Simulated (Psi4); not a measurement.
# OF2 (oxygen difluoride), step by step

Aim: a structure relaxation (PBE-D3(BJ)/cc-pVDZ), then vibrational wavenumbers, then a single-point energy (MP2/def2-TZVPP), then the excited states (TDA-PBE/cc-pVDZ) of OF2 (oxygen difluoride). 

Program for the calculation: Psi4 1.11.

**Measured values to compare with.**

From NIST CCCBDB, for the gas: dipole moment 0.3 D.

The results are compared with them further down.

## (1) Starting point

The species is OF2 (3 atoms), meant as a singlet with charge 0. As SMILES, `FOF`. The shape is that of a PBE0-D4/def2-TZVP optimisation. The run starts from this shape.

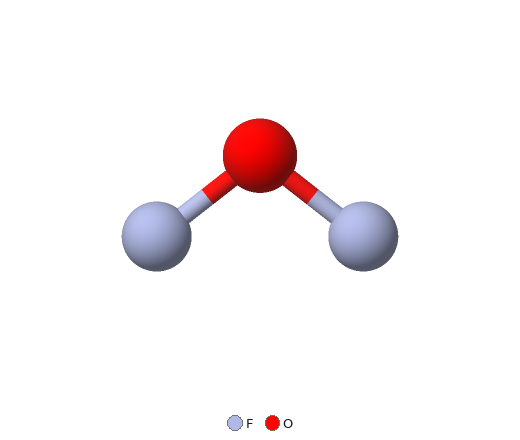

Viewed from a chosen angle; fluorine light blue, oxygen red.

## (2) A geometry optimisation at PBE-D3(BJ)/cc-pVDZ (density fitting) (run 1)

f2o.xyz reads:

```xyz
3
F2O
F      0.953290    -0.339960     0.488270
O      0.000520     0.563910     0.062040
F     -0.953810    -0.223960    -0.550310
```

job.py reads:

```python
import psi4

psi4.set_memory('1600 MB')
psi4.set_num_threads(1)
psi4.core.set_output_file('psi4.out', False)

with open('f2o.xyz') as f:
    atoms = ''.join(f.readlines()[2:])
geom = psi4.geometry('0 1\n' + atoms + '')

psi4.set_options({
    'basis': 'cc-pVDZ',
    'reference': 'rks',
    'geom_maxiter': 60,
})

E = psi4.optimize("PBE-D3BJ", molecule=geom)
print(f'PBE-D3BJ energy: {E:.10f} Eh')
geom.save_xyz_file('final.xyz', False)
```

Run with:

```bash
$ python job.py
```

psi4.out:

```text
[...]
  Running in cs symmetry.
[...]
  Nuclear repulsion =   74.899326329014286
[...]
  Multiplicity = 1
[...]
  Nalpha       = 13
  Nbeta        = 13
[...]
    Number of basis functions: 42
[...]
   @DF-RKS iter   1:  -274.40254940980998   -2.33756e-01   9.04499e-03 ADIIS/DIIS
[...]
   @DF-RKS iter   8:  -274.43045821388154   -4.54747e-13   8.77588e-10 DIIS
[...]
    Orbital Energies [Eh]
    ---------------------
    Doubly Occupied:
       1Ap   -24.339632     2Ap   -24.339619     3Ap   -18.961903
       4Ap    -1.215395     5Ap    -1.116376     6Ap    -0.855824
       7Ap    -0.554755     8Ap    -0.498198     1App   -0.453917
       9Ap    -0.375081     2App   -0.372485    10Ap    -0.364960
       3App   -0.262824
[...]
  @DF-RKS Final Energy:  -274.43045821388154
   => Energetics <=
    Nuclear Repulsion Energy =             72.2451020819257650
    One-Electron Energy =                -525.2076232220430256
    Two-Electron Energy =                 207.5750138884462501
    DFT Exchange-Correlation Energy =     -29.0424178933453270
    Empirical Dispersion Energy =          -0.0005330688652064
    VV10 Nonlocal Energy =                  0.0000000000000000
    Total Energy =                       -274.4304582138815363
[...]
 Multipole Moments:
 ------------------------------------------------------------------------------------
     Multipole            Electronic (a.u.)      Nuclear  (a.u.)        Total (a.u.)
 ------------------------------------------------------------------------------------
 L = 1.  Multiply by 2.5417464519 to convert [e a0] to [Debye]
 Dipole X            :         -0.0209483            0.0262387            0.0052904
 Dipole Y            :         -0.3904022            0.4889183            0.0985161
 Dipole Z            :          0.0000000            0.0000000            0.0000000
 Magnitude           :                                                    0.0986580
[...]
  -Total Gradient:
     Atom            X                  Y                   Z
    ------   -----------------  -----------------  -----------------
       1       -0.000082816721    -0.000075741620     0.000000000000
       2       -0.000007489413    -0.000153244222     0.000000000000
       3        0.000073465188    -0.000084693380     0.000000000000
[...]
    Final optimized geometry and variables:
    Molecular point group: cs
    Full point group: Cs
    Geometry (in Angstrom), charge = 0, multiplicity = 1:
    F            1.117511441504    -0.318292676153     0.000000000000
    O            0.032838460412     0.611895294149     0.000000000000
    F           -1.145158416148    -0.196867092919     0.000000000000
[...]
```

Standard output:

```text
Some dependencies such as QCElemental have not yet finished migration to pydantic v2. If issues are encountered please downgrade pydantic or upgrade QCElemental as appropriate
Optimizer: Optimization complete!
PBE-D3BJ energy: -274.4304582139 Eh
```

It took 7.8 s on 1 thread of Intel Xeon 6975P-C (Granite Rapids), shared host; peak memory 0.32 GiB.

Step by step:

```
step  energy from the first frame kept (eV)  largest force (eV/Å)
   0                                 0.0000                1.8570
   1                                -0.0767                0.6221
   2                                -0.0825                0.0363
   3                                -0.0826                0.0079
```

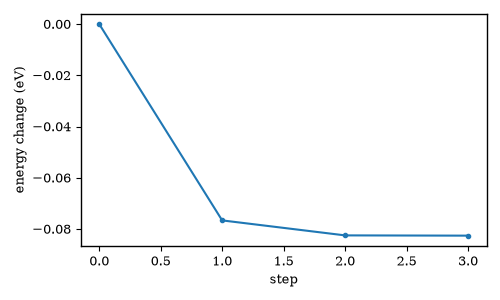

Energy along the run.

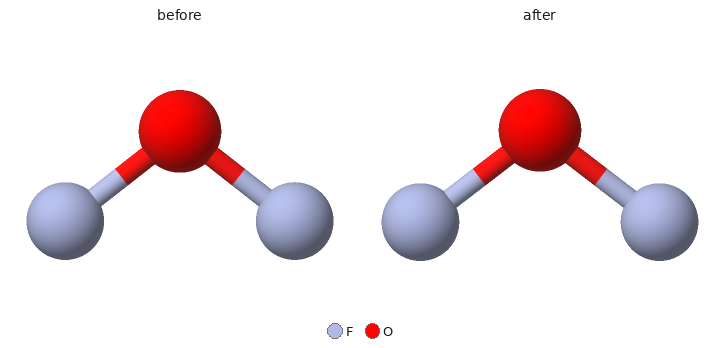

Before and after, at one scale.

After the run. Bond lengths: F1–O2 1.429 Å, O2–F3 1.429 Å. Angles: F1–O2–F3 104.9°.

## (3) The harmonic vibrations at PBE-D3(BJ)/cc-pVDZ (density fitting) (run 2)

calc.dat reads:

```
memory 1.6 GB

molecule {
  F      1.87707630    -0.65802531     0.96267373
  O      0.00100155     1.09174769     0.12010721
  F     -1.87807407    -0.42961223    -1.08232741
  units au
  symmetry c1
}

set t 600.0
set rotational_symmetry_number 2

E, wfn = frequencies("pbe-d3(bj)/cc-pVDZ", return_wfn=True)
```

Run with:

```bash
$ psi4 -n 1 calc.dat calc.out
```

calc.out:

```text
[...]
  Running in c1 symmetry.
[...]
  Nuclear repulsion =   72.245076457578463
[...]
  Multiplicity = 1
[...]
  Nalpha       = 13
  Nbeta        = 13
[...]
    Number of basis functions: 42
[...]
   @DF-RKS iter   1:  -274.40571226480000   -3.45120e-01   6.85857e-03 DIIS/ADIIS
[...]
   @DF-RKS iter  10:  -274.43045821418127   -3.01270e-12   3.76142e-09 DIIS
[...]
    Orbital Energies [Eh]
    ---------------------
    Doubly Occupied:
       1A    -24.339632     2A    -24.339619     3A    -18.961903
       4A     -1.215395     5A     -1.116376     6A     -0.855824
       7A     -0.554755     8A     -0.498198     9A     -0.453916
      10A     -0.375081    11A     -0.372485    12A     -0.364960
      13A     -0.262824
[...]
  @DF-RKS Final Energy:  -274.43045821418127
   => Energetics <=
    Nuclear Repulsion Energy =             72.2450693316313277
    One-Electron Energy =                -525.2075591785838924
    Two-Electron Energy =                 207.5749818895171188
    DFT Exchange-Correlation Energy =     -29.0424171878970654
    Empirical Dispersion Energy =          -0.0005330688487899
    VV10 Nonlocal Energy =                  0.0000000000000000
    Total Energy =                       -274.4304582141812716
[...]
 Multipole Moments:
 ------------------------------------------------------------------------------------
     Multipole            Electronic (a.u.)      Nuclear  (a.u.)        Total (a.u.)
 ------------------------------------------------------------------------------------
 L = 1.  Multiply by 2.5417464519 to convert [e a0] to [Debye]
 Dipole X            :         -0.0209480            0.0262387            0.0052907
 Dipole Y            :         -0.3904020            0.4889185            0.0985165
 Dipole Z            :         -0.0003110            0.0003895            0.0000785
 Magnitude           :                                                    0.0986585
[...]
  -Total Gradient:
     Atom            X                  Y                   Z
    ------   -----------------  -----------------  -----------------
       1       -0.000082554339    -0.000075991546    -0.000000078077
       2       -0.000007386705    -0.000152720358    -0.000000121484
       3        0.000073099416    -0.000084966956    -0.000000050333
[...]
  ==> Harmonic Vibrational Analysis <==
[...]
  Freq [cm^-1]                 438.8759            774.7398            948.3803
[...]
  IR activ [km/mol]             0.7708             109.4666             9.3320
[...]
  Total E_0, Enthalpy at 0 [K]                                                         -274.42553282 [Eh]
[...]
  Total H, Enthalpy at  600.00 [K]                                                     -274.41571192 [Eh]
[...]
  Total G, Gibbs energy at  600.00 [K]                                                 -274.48016001 [Eh]
[...]
```

The script printed:

```text
Warning: used thermodynamics relations inappropriate for low-frequency modes: ['438.8759']
```

It took 21 s on 1 thread of Intel Xeon 6975P-C (Granite Rapids), shared host; peak memory 0.31 GiB.

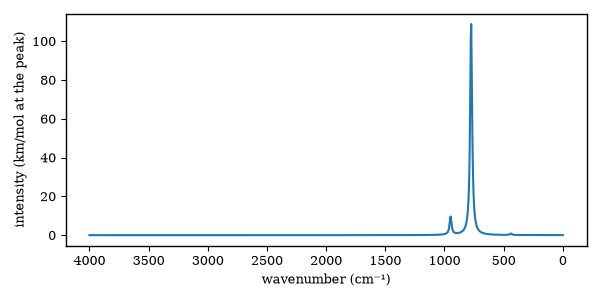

Harmonic infrared spectrum, unscaled, lines broadened by 10 cm⁻¹.

## (4) The energy at MP2/def2-TZVPP (density fitting, density fitting for correlation) (run 3)

job.in reads:

```
memory 1600 mb

molecule {
  0 1
  F
  O 1 1.428904
  F 2 1.428907 1 104.91262
  symmetry c1
}

set basis def2-TZVPP
set num_frozen_docc 3

energy_value = energy("mp2")
```

Run with:

```bash
$ psi4 -n 1 job.in job.out
```

job.out:

```text
[...]
  Running in c1 symmetry.
[...]
  Nuclear repulsion =   72.245071074686905
[...]
  Multiplicity = 1
[...]
  Nalpha       = 13
  Nbeta        = 13
[...]
    Number of basis functions: 93
[...]
   @DF-RHF iter   1:  -273.48207688148011   -8.85847e-01   5.11358e-03 DIIS/ADIIS
[...]
   @DF-RHF iter  12:  -273.56759139778814   -6.02540e-12   6.86170e-09 DIIS
[...]
    Orbital Energies [Eh]
    ---------------------
    Doubly Occupied:
       1A    -26.401514     2A    -26.401498     3A    -20.827563
       4A     -1.735924     5A     -1.631220     6A     -1.290189
       7A     -0.812338     8A     -0.791513     9A     -0.790549
      10A     -0.722480    11A     -0.680295    12A     -0.651562
      13A     -0.588413
[...]
  @DF-RHF Final Energy:  -273.56759139778814
   => Energetics <=
    Nuclear Repulsion Energy =             72.2450710746869049
    One-Electron Energy =                -524.9752062918969386
    Two-Electron Energy =                 179.1625438194218987
    Total Energy =                       -273.5675913977881351
[...]
 Multipole Moments:
 ------------------------------------------------------------------------------------
     Multipole            Electronic (a.u.)      Nuclear  (a.u.)        Total (a.u.)
 ------------------------------------------------------------------------------------
 L = 1.  Multiply by 2.5417464519 to convert [e a0] to [Debye]
 Dipole X            :          0.2477299           -0.3882163           -0.1404864
 Dipole Y            :          0.1903932           -0.2983586           -0.1079654
 Dipole Z            :          0.0000000            0.0000000            0.0000000
 Magnitude           :                                                    0.1771806
[...]
```

Run time: 1.8 s. Hardware: 1 thread of Intel Xeon 6975P-C (Granite Rapids), shared host; peak memory 0.21 GiB.

## (5) The vertical excitations at TDA-PBE/cc-pVDZ (density fitting, save jk yes) (run 4)

run.py reads:

```python
import psi4

psi4.set_memory(1600000000)
psi4.set_num_threads(1)
psi4.core.set_output_file('psi4.out', False)

geom = psi4.geometry("""
0 1
F
O 1 1.428904
F 2 1.428907 1 104.91262
symmetry c1
""")

psi4.set_options({
    'basis': 'cc-pVDZ',
    'save_jk': True,
})

from psi4.driver.procrouting.response.scf_response import tdscf_excitations
e_tot, wfn = psi4.energy('pbe', return_wfn=True)
states = tdscf_excitations(wfn, states=4, tda=True)
for k, s in enumerate(states, 1):
    print(f"root {k}: {s['EXCITATION ENERGY'] * 27.211386:.4f} eV  f = {s['OSCILLATOR STRENGTH (LEN)']:.4f}  {s['SYMMETRY']}")
print('E =', round(e_tot, 9))
```

Run with:

```bash
$ python run.py
```

psi4.out:

```text
[...]
  Running in c1 symmetry.
[...]
  Nuclear repulsion =   72.245071074686905
[...]
  Multiplicity = 1
[...]
  Nalpha       = 13
  Nbeta        = 13
[...]
    Number of basis functions: 42
[...]
   @DF-RKS iter   1:  -274.40517919522034   -3.45120e-01   6.85857e-03 ADIIS/DIIS
[...]
   @DF-RKS iter   7:  -274.42992514500833   -2.80657e-08   7.81285e-07 DIIS
[...]
    Orbital Energies [Eh]
    ---------------------
    Doubly Occupied:
       1A    -24.339635     2A    -24.339616     3A    -18.961904
       4A     -1.215395     5A     -1.116376     6A     -0.855824
       7A     -0.554755     8A     -0.498198     9A     -0.453917
      10A     -0.375080    11A     -0.372484    12A     -0.364960
      13A     -0.262824
[...]
  @DF-RKS Final Energy:  -274.42992514500833
   => Energetics <=
    Nuclear Repulsion Energy =             72.2450710746869049
    One-Electron Energy =                -525.2075334661981287
    Two-Electron Energy =                 207.5749499928137709
    DFT Exchange-Correlation Energy =     -29.0424127463108803
    Empirical Dispersion Energy =           0.0000000000000000
    VV10 Nonlocal Energy =                  0.0000000000000000
    Total Energy =                       -274.4299251450083261
[...]
 Multipole Moments:
 ------------------------------------------------------------------------------------
     Multipole            Electronic (a.u.)      Nuclear  (a.u.)        Total (a.u.)
 ------------------------------------------------------------------------------------
 L = 1.  Multiply by 2.5417464519 to convert [e a0] to [Debye]
 Dipole X            :          0.3100257           -0.3882163           -0.0781906
 Dipole Y            :          0.2381973           -0.2983586           -0.0601614
 Dipole Z            :         -0.0000000            0.0000000           -0.0000000
 Magnitude           :                                                    0.0986568
[...]
**********                               WARNING                                **********
**********       The names of excited state variables changed between 1.5       **********
[...]
**********                               WARNING                                **********
**********  Length-gauge rotatory strengths are **NOT** gauge-origin invariant  **********
[...]
                                    Excitation Energy         Total Energy        Oscillator Strength             Rotatory Strength
[...]
Excited State    1 (1 A):   0.13676 au   333.17 nm f = 0.0006
[...]
Excited State    2 (1 A):   0.16598 au   274.52 nm f = 0.0000
[...]
Excited State    3 (1 A):   0.23507 au   193.83 nm f = 0.0000
[...]
Excited State    4 (1 A):   0.24206 au   188.23 nm f = 0.0017
[...]
**********                               WARNING                                **********
**********       The names of excited state variables changed between 1.5       **********
[...]
```

On the terminal:

```text
root 1: 3.7214 eV  f = 0.0006  A
root 2: 4.5164 eV  f = 0.0000  A
root 3: 6.3967 eV  f = 0.0000  A
root 4: 6.5868 eV  f = 0.0017  A
E = -274.429925145
```

It took 3.9 s on 1 thread of Intel Xeon 6975P-C (Granite Rapids), shared host; peak memory 0.29 GiB.

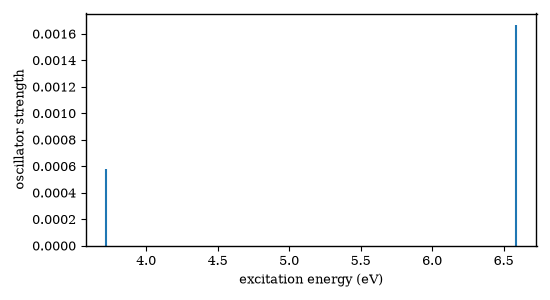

Vertical excitations as sticks.

The roots found:

```
excited state  energy (eV)  strength  label
            1        3.721    0.0006    A 1
            2        4.516    0.0000    A 1
            3        6.397    0.0000    A 1
            4        6.587    0.0017    A 1
```

## (6) Outcome

```
                                                                         quantity             value
                               run 1, PBE-D3(BJ)/cc-pVDZ: total energy at the end     -274.43046 Eh
                                         run 1, PBE-D3(BJ)/cc-pVDZ: dipole moment            0.25 D
                                           run 1, PBE-D3(BJ)/cc-pVDZ: HOMO energy          -7.15 eV
                                           run 1, PBE-D3(BJ)/cc-pVDZ: LUMO energy          -4.10 eV
                                         run 1, PBE-D3(BJ)/cc-pVDZ: HOMO–LUMO gap           3.05 eV
                                     run 1, PBE-D3(BJ)/cc-pVDZ: dispersion energy      -1.40 kJ/mol
                            run 2, PBE-D3(BJ)/cc-pVDZ: lowest harmonic wavenumber          439 cm⁻¹
                           run 2, PBE-D3(BJ)/cc-pVDZ: highest harmonic wavenumber          948 cm⁻¹
                                     run 2, PBE-D3(BJ)/cc-pVDZ: zero-point energy       12.9 kJ/mol
run 2, PBE-D3(BJ)/cc-pVDZ: ideal-gas entropy at 600 K (symmetry number 2 as used)  67.4 cal/(mol K)
                                              run 3, MP2/def2-TZVPP: total energy     -274.32672 Eh
                       run 3, MP2/def2-TZVPP: HOMO energy (Hartree–Fock orbitals)         -16.01 eV
                       run 3, MP2/def2-TZVPP: LUMO energy (Hartree–Fock orbitals)           2.74 eV
                     run 3, MP2/def2-TZVPP: HOMO–LUMO gap (Hartree–Fock orbitals)          18.75 eV
               run 3, MP2/def2-TZVPP: correlation energy (3 core orbitals frozen)        -759.1 mEh
                        run 4, TDA-PBE/cc-pVDZ: ground-state or mean-field energy     -274.42993 Eh
                    run 4, TDA-PBE/cc-pVDZ: dipole moment (PBE Kohn–Sham density)            0.25 D
                     run 4, TDA-PBE/cc-pVDZ: HOMO energy (PBE Kohn–Sham orbitals)          -7.15 eV
                     run 4, TDA-PBE/cc-pVDZ: LUMO energy (PBE Kohn–Sham orbitals)          -4.10 eV
                   run 4, TDA-PBE/cc-pVDZ: HOMO–LUMO gap (PBE Kohn–Sham orbitals)           3.05 eV
                                 run 4, TDA-PBE/cc-pVDZ: lowest excitation energy           3.72 eV
```

The optimisation (run 1, PBE-D3(BJ)/cc-pVDZ) took 4 steps and changed the energy by -0.083 eV. All 3 modes (run 2, PBE-D3(BJ)/cc-pVDZ) are real, so the shape is a minimum at this level. At PBE-D3(BJ)/cc-pVDZ: Experiment gives 0.30 D for the dipole moment (NIST CCCBDB), so the computed value is 0.05 D (16 %) too low.
